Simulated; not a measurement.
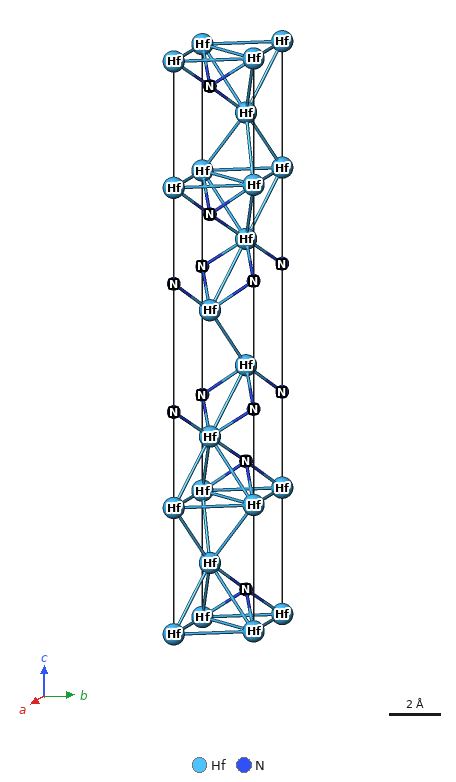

*The structure (ball-and-stick view of the cell 3 times as large as that of the calculation, set on its symmetry axes, seen slightly off an axis). An atom can appear more than once, as a periodic image.*

Near neighbours in the periodic cell (some may lie outside the picture): Hf has 12 Hf at 3.12 to 3.21 Å and 3 N at 2.29 Å; Hf has 12 Hf at 3.20 to 3.21 Å and 6 N at 2.24 Å; N has 6 Hf at 2.24 to 2.29 Å.

**Single-point calculation of Hf3N2**

System: Hf3N2 (R-3m, 5 atoms in the cell).
Method: DFT LDA, scalar-relativistic, plane waves, PAW, no spin polarisation.

The structure derives from a Materials Project entry. Figures and captions count atoms from 1; the log counts them from 0 in places.

### The program's output
```
basis.fft_grid_basis auto: the FFT boxes are laid along the combinations [[1, 0, -1], [0, 1, -1], [0, 0, 1]] of the cell's own vectors, 3.199, 3.199 and 7.972 Å long. The dense box has 24×24×54 points. Along the cell's own vectors, as sized, it would have 54×54×54, 5.06 times as many. Of the 12 symmetry operations that the crystal satisfies within crystal.symmetry.tolerance (time reversal apart; of a slab, those that keep its plane) the dense box along the cell's own vectors carries 12, and the one as laid loses 8 of those. basis.fft_grid_basis: typed keeps the cell's own vectors: state it where this run's energies or levels are differenced outside the engine with another run's, or held beside a run that keeps those vectors.
Engine: dft, x86_64-unknown-linux-gnu
Pseudopotentials: kind: paw
Pseudopotential: Hf, paw, valence charge 26, recommended cutoff 420 eV (normal), Hf.paw
Pseudopotential: N, paw, valence charge 5, recommended cutoff 420 eV (normal), N.paw
Functional definition: SPW92
  exchange = slater_x
  correlation = pw_c
Crystal: 5 atoms, lattice volume = 68.721 Å³
Basis set: ecut = 420 eV, 1351 PW (Γ), FFT grids on a1−a3, a2−a3, a3
Bands: 53, of which v1, the nominal top of the filled ones, is band 44 counted from 1 (43 counted from 0)
Symmetry: 12 space group operations
Space group: R-3m (ITA 166), of the structure as read, at distance tolerance 4.1e-5 Å
k-points: 32 of 216
Non-local potential: Hf, projectors of the file, l = 0: 3, l = 1: 2, l = 2: 2, l = 3: 3
Non-local potential: N, projectors of the file, l = 0: 2, l = 1: 2, l = 2: 1
PAW form: soft (Blöchl's): semilocal exchange-correlation on the pseudo side does not see the compensation charge
PAW frozen core: Hf, regenerated for the run's functional, and the local potential with it (the file was generated under x = pbe(κ = 0.804, μ = 0.2195149727645171), c = pbe(β = 0.06672455060314922))
PAW frozen core: N, regenerated for the run's functional, and the local potential with it (the file was generated under x = pbe(κ = 0.804, μ = 0.2195149727645171), c = pbe(β = 0.06672455060314922))
PAW one-centre angular grid: Hf, 590 points (default); XC on 64 Gauss nodes
PAW one-centre angular grid: N, 110 points (default); XC on 64 Gauss nodes
Initial density: superposition of atomic densities (neutral atoms: chi_scale 0, normalization atom), corrected by the library's trained network
Initial wavefunctions: pseudopotential atomic-orbital guess
Functional: x = slater, c = lda
SCF iter   1: F=—  HF=-47186.430331 eV  |F-HF|=—  |Δ(HF+E_count)|=         —  Δρ=9.96e-3  dr2=2.80e-1  ethr=1.77e-3  ⟨swp⟩=4.7  Hψ=5003  notcnv=0  defer=4
preconditioner: auto → Kerker (q_TF=auto, 2.843 Å⁻¹)  [metal: Δε(μ)=0.015 eV  Ē_g=17.865 eV  σ=0.100 eV  W_gap=0.08  n_scr=30 (ndim 8)  ℏωp=40.6 eV  f_vac=0.000  D(μ)=1.70/eV (n_scr^D=4)]
SCF iter   2: F=—  HF=-47186.407291 eV  |F-HF|=—  |Δ(HF+E_count)|=   2.30e-2  Δρ=5.02e-3  dr2=8.92e-2  ethr=3.19e-4  ⟨swp⟩=1.1  Hψ=1956  notcnv=0  defer=12
SCF iter   3: F=—  HF=-47186.399872 eV  |F-HF|=—  |Δ(HF+E_count)|=   7.42e-3  Δρ=2.15e-3  dr2=1.64e-2  ethr=1.01e-4  ⟨swp⟩=2.0  Hψ=2151  notcnv=0  defer=12
SCF iter   4: F=—  HF=-47186.395709 eV  |F-HF|=—  |Δ(HF+E_count)|=   4.16e-3  Δρ=8.59e-4  dr2=1.57e-3  ethr=1.86e-5  ⟨swp⟩=2.0  Hψ=2309  notcnv=0  defer=12
SCF iter   5: F=—  HF=-47186.395517 eV  |F-HF|=—  |Δ(HF+E_count)|=   1.92e-4  Δρ=4.80e-4  dr2=1.99e-4  ethr=1.78e-6  ⟨swp⟩=2.5  Hψ=2740  notcnv=0  defer=12
SCF iter   6: F=—  HF=-47186.395477 eV  |F-HF|=—  |Δ(HF+E_count)|=   3.97e-5  Δρ=1.61e-4  dr2=1.61e-5  ethr=2.26e-7  ⟨swp⟩=2.2  Hψ=3041  notcnv=0  defer=12
SCF iter   7: F=—  HF=-47186.395437 eV  |F-HF|=—  |Δ(HF+E_count)|=   4.04e-5  Δρ=6.51e-5  dr2=8.35e-6  ethr=1.83e-8  ⟨swp⟩=3.0  Hψ=3315  notcnv=0  defer=90
SCF iter   8: F=—  HF=-47186.395439 eV  |F-HF|=—  |Δ(HF+E_count)|=   1.91e-6  Δρ=3.91e-5  dr2=1.58e-6  ethr=9.49e-9  ⟨swp⟩=2.1  Hψ=3028  notcnv=0  defer=90
SCF iter   9: F=—  HF=-47186.395438 eV  |F-HF|=—  |Δ(HF+E_count)|=   1.04e-6  Δρ=1.72e-5  dr2=1.92e-7  ethr=1.80e-9  ⟨swp⟩=2.3  Hψ=3005  notcnv=0  defer=94
SCF iter  10: F=-47186.395437 eV  HF=-47186.395437 eV  |F-HF|=3.76e-8  |Δ(HF+E_count)|=   1.30e-7  Δρ=5.32e-6  dr2=2.41e-8  ethr=1.14e-10  ⟨swp⟩=11.3  Hψ=8607  notcnv=0
SCF 1 converged in 10 iterations: F = -47186.395437 eV  dr2 = 2.41e-8
  greatest PAW one-centre occupation: 0.998 electrons in one spin orbital (limit 2), on the Hf atom at site 1 (counted from 0), in its partial waves of l = 3
```

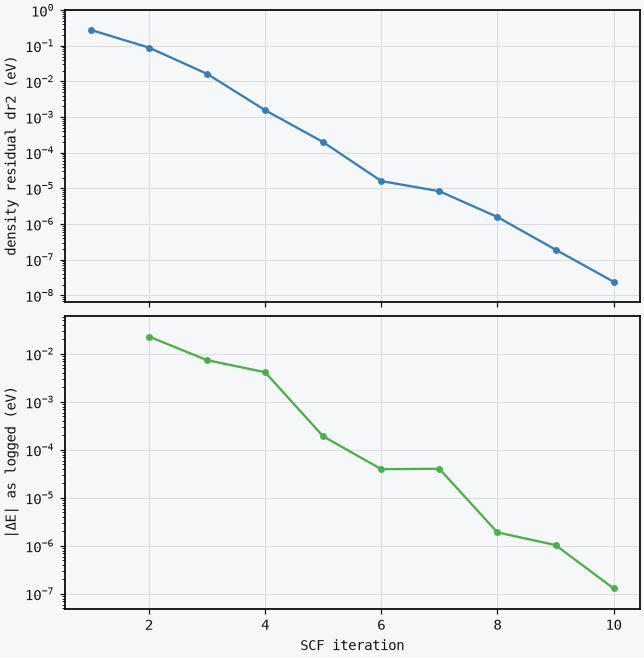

*Convergence of the self-consistent field: density residual dr2 and size of the energy change against the SCF iteration.*

The residual falls at every step.

```
SCF converged after 10 iterations
Free energy (F): -47186.395437 eV
Harris-Foulkes:  -47186.395437 eV  (|F-HF|=3.76e-8)
Internal energy: -47186.387297 eV  (E = F + TS)
E sigma→0 (E₀):  -47186.391367 eV
Entropy (-TS):   -0.008140 eV (-1.628 meV/atom)
Fermi energy:    21.619329 eV
--- Per-component energies (eV) ---
  E_band       = 346.859456
  E_kinetic    = 1535.437356
  E_local      = -14694.441122  (includes V_loc(G=0)·N_el)
  E_nonlocal   = -3603.939559
  E_hartree    = 6930.429222
  E_xc         = -1013.990639
  E_vxc        = -955.017981  (∫ρ·V_xc dr)
  E_paw        = -20293.285221  (= ΣΔE_a)
  E_vpaw       = 4203.966097  (= ΣTr[D̂ρ^β])
  E_aug_tail   = 0.000179  (compensation charges beyond the density's cutoff)
  E_ewald      = -16054.129329
  E_core_change = 7.531816  (= ΣΔE_core)
  E_smearing   = -0.008140  (= −TS)
  E_closure    = 0.000000  (closes the sum)
  Σ components = -47186.395437   (vs F -47186.395437, Δ=0.00e0)
--- Forces (eV/Å), atoms counted from 1 ---
  atom   1  Hf     0.00000000    -0.00000000    -0.40895787
  atom   2  Hf     0.00000000     0.00000000     0.40895787
  atom   3  Hf    -0.00000000     0.00000000     0.00000000
  atom   4  N      0.00000000    -0.00000000    -0.26265510
  atom   5  N      0.00000000     0.00000000     0.26265510
  max |Σ_I F_I| component: 5.55e-17 eV/Å
--- Stress (GPa, compression-positive) ---
       -7.533599       0.000000      -0.000000
        0.000000      -7.533599      -0.000000
       -0.000000      -0.000000      -8.414940
  P = ⅓ Tr σ = -7.8274 GPa (-78.274 kbar)
--- Band table (eV; the first three rows and the last of 32) ---
  k-point 0: bands = ["-40.8213", "-40.0738", "-40.0374", "-9.8241", "-9.3161", "-9.3161", "-9.1157", "-8.5676", "-8.5052", "-8.5052", "-8.4376", "-8.4376", "5.2578", "6.7454", "9.2039", "9.2039", "9.2055", "9.2603", "9.2603", "9.2658", "9.2819", "9.9316", "9.9406", "9.9406", "9.9472", "9.9474", "9.9474", "9.9599", "9.9691", "9.9829", "9.9829", "9.9936", "9.9936", "10.0236", "10.0256", "13.7729", "16.3253", "16.3253", "16.5374", "18.1528", "18.1528", "18.6261", "21.8546", "22.1307", "22.3765", "22.3765", "23.4036", "23.4036", "23.6581", "23.6581", "24.3846", "25.4465", "25.7913"]
  k-point 1: bands = ["-40.8110", "-40.0624", "-40.0301", "-9.7777", "-9.5260", "-9.3573", "-9.0397", "-8.6871", "-8.6077", "-8.5478", "-8.5436", "-8.4657", "5.6619", "6.6643", "9.2122", "9.2149", "9.2182", "9.2483", "9.2570", "9.2648", "9.2685", "9.9353", "9.9450", "9.9472", "9.9474", "9.9560", "9.9560", "9.9661", "9.9763", "9.9798", "9.9844", "9.9898", "9.9900", "10.0090", "10.0116", "14.4656", "15.7097", "16.5042", "16.5104", "17.2689", "17.8301", "19.3234", "20.4157", "21.6494", "22.9617", "23.0410", "23.5894", "23.5899", "23.9279", "24.9937", "25.0782", "25.6578", "25.9355"]
  k-point 2: bands = ["-40.7904", "-40.0381", "-40.0170", "-9.8909", "-9.6823", "-9.4384", "-9.0132", "-8.9554", "-8.8227", "-8.6300", "-8.5985", "-8.5234", "6.2322", "6.6815", "9.2241", "9.2279", "9.2357", "9.2359", "9.2586", "9.2595", "9.2823", "9.9348", "9.9513", "9.9548", "9.9619", "9.9651", "9.9689", "9.9729", "9.9744", "9.9798", "9.9847", "9.9858", "9.9964", "10.0002", "10.0054", "14.5776", "15.5625", "16.1784", "16.5010", "16.9583", "17.6537", "19.4100", "20.0121", "21.2324", "22.0106", "24.1993", "24.2877", "24.6553", "25.0234", "25.7740", "26.0951", "26.6134", "26.6401"]
  k-point 31: bands = ["-40.8212", "-40.0745", "-40.0368", "-9.8662", "-9.3161", "-9.3161", "-8.9594", "-8.6843", "-8.5040", "-8.5040", "-8.4388", "-8.4388", "5.3327", "6.6515", "9.2038", "9.2039", "9.2039", "9.2574", "9.2603", "9.2603", "9.2819", "9.9255", "9.9359", "9.9437", "9.9437", "9.9448", "9.9448", "9.9461", "9.9848", "9.9848", "9.9909", "9.9909", "9.9994", "10.0236", "10.0256", "14.0890", "15.7821", "16.3661", "16.3661", "18.0553", "18.0553", "19.9926", "20.5957", "22.0537", "22.0537", "23.0797", "23.1440", "24.3102", "24.3102", "24.4853", "24.4853", "25.2461", "25.2461"]
```

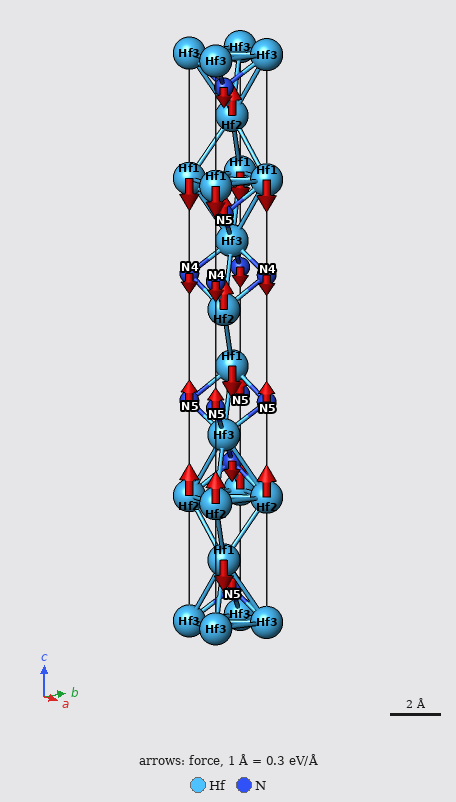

*Forces on the atoms as red arrows (ball-and-stick view of the cell 3 times as large as that of the calculation, set on its symmetry axes, seen slightly off an axis; atoms are numbered from 1 in the order of the input).*

The largest act on Hf1, Hf2 (0.41 eV/Å); N4, N5 (0.26 eV/Å). The geometry is not a stationary point of this energy.

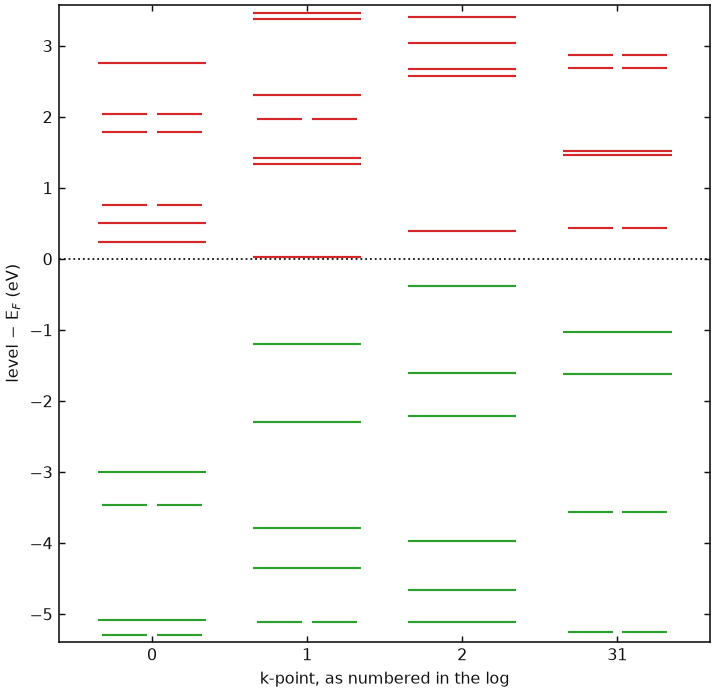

*Kohn–Sham levels near the Fermi level (dotted) at the few k-points that the log prints; levels within 0.02 eV of each other stand side by side.*

The system is metallic on the full mesh.

The run was set up as follows.

### The input
```yaml
crystal:
  lattice:
    - [1.5994260774, 0.9234290764, 7.7548432223]
    - [-1.5994260774, 0.9234290764, 7.7548432223]
    - [0.0, -1.8468581527, 7.7548432223]
  atoms:
    - { symbol: Hf, position: [0.77941866, 0.77941866, 0.77941866] }
    - { symbol: Hf, position: [0.22058134, 0.22058134, 0.22058134] }
    - { symbol: Hf, position: [0.0, 0.0, 0.0] }
    - { symbol: "N", position: [0.61191553, 0.61191553, 0.61191553] }
    - { symbol: "N", position: [0.38808447, 0.38808447, 0.38808447] }
basis:
  ecutwfc: 420
kpoints:
  mp_grid: { grid: [6, 6, 6] }
hamiltonian:
  xc: lda
scf:
  occupations: { method: gaussian, width: 0.1 }
output:
  forces: true
  stress: true
  eigenvalues: true
```

Launched with:
```bash
dft run input.yaml --threads 4 --pin off --max-ram 12288MiB --backend cpu --events-out ev --progress --plain --runs-dir out
```

### Results in brief

```json
{"quantity": "outcome", "value": "converged"}
{"quantity": "space group (tolerance 0.01 Å)", "value": "R-3m (166)"}
{"quantity": "electrons treated", "value": "88"}
{"quantity": "free energy", "value": "−47186.3954 eV"}
{"quantity": "Fermi energy", "value": "21.619 eV"}
{"quantity": "gap on the k-point mesh", "value": "none (metallic)"}
{"quantity": "pressure", "value": "−7.83 GPa"}
{"quantity": "largest force (length of the vector)", "value": "0.409 eV/Å"}
{"quantity": "hardware", "value": "4 threads of Intel Xeon (Sapphire Rapids), 192 GiB of memory available, shared host"}
{"quantity": "wall time", "value": "2.8 s (CPU time 9.4 s)"}
{"quantity": "peak memory", "value": "0.46 GiB"}
```

Spin–orbit coupling is left out, which matters for Hf. The cell is under a tension of 7.8 GPa at this level, so it is not at its equilibrium volume.
